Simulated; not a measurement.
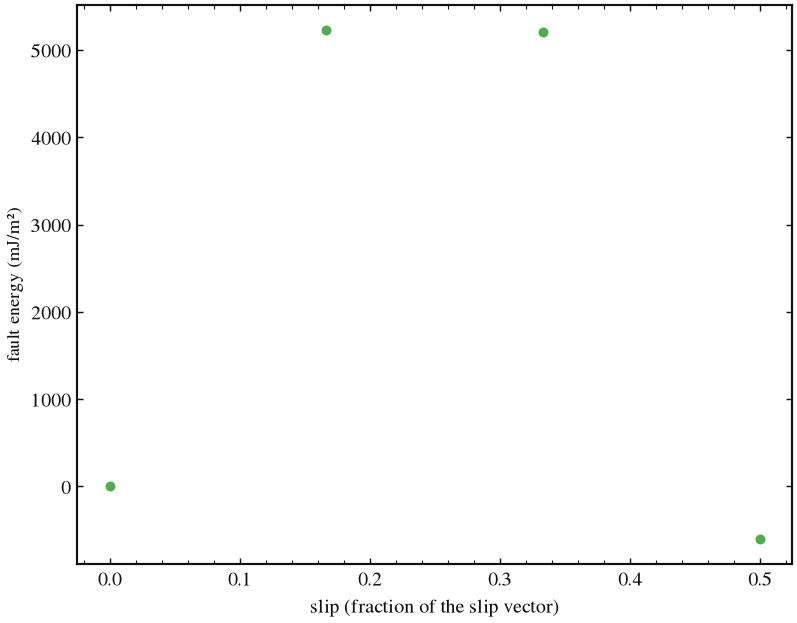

Plotted: fault energy against slip.

How it was computed, with an electronic-structure code: rigid slide of a crystal across a plane by tilting cell vector c, one fault a cell, unrelaxed, by plane-wave density functional theory with PAW datasets, free energies less that of the undisturbed cell, pressure positive in compression; scalar-relativistic. Level: PBE, no spin polarisation.

**For which of these solids was it computed?**
A. SiW₃, Im-3m (No. 229), 17.7 Å³/atom
B. ZrSi₂, Cmcm (No. 63), 16.8 Å³/atom
C. AlNi, Pm-3m (No. 221), 12.1 Å³/atom

A, SiW₃: fault energy from −600.7 mJ/m² to 5229.0 mJ/m². The others give: ZrSi₂, fault energy from 0.0 mJ/m² to 22170.1 mJ/m²; AlNi, fault energy from 0.0 mJ/m² to 2957.2 mJ/m².

For AlNi, limits of the calculation: no spin polarisation, a magnetic state may lie lower.

For SiW₃, limits of the calculation: atoms far too close at some points of the scan.

For ZrSi₂, limits of the calculation: atoms far too close at some points of the scan.

Time and hardware: 12 of the runs behind this (PBE single point; inputs of 6 to 16 atoms) needed 14 s to 4.8 min of wall time each (median 2.2 min), on 2 threads of Arm Neoverse V2 or Intel Xeon at 2.7 GHz. The hosts were shared, and the program was a development build.
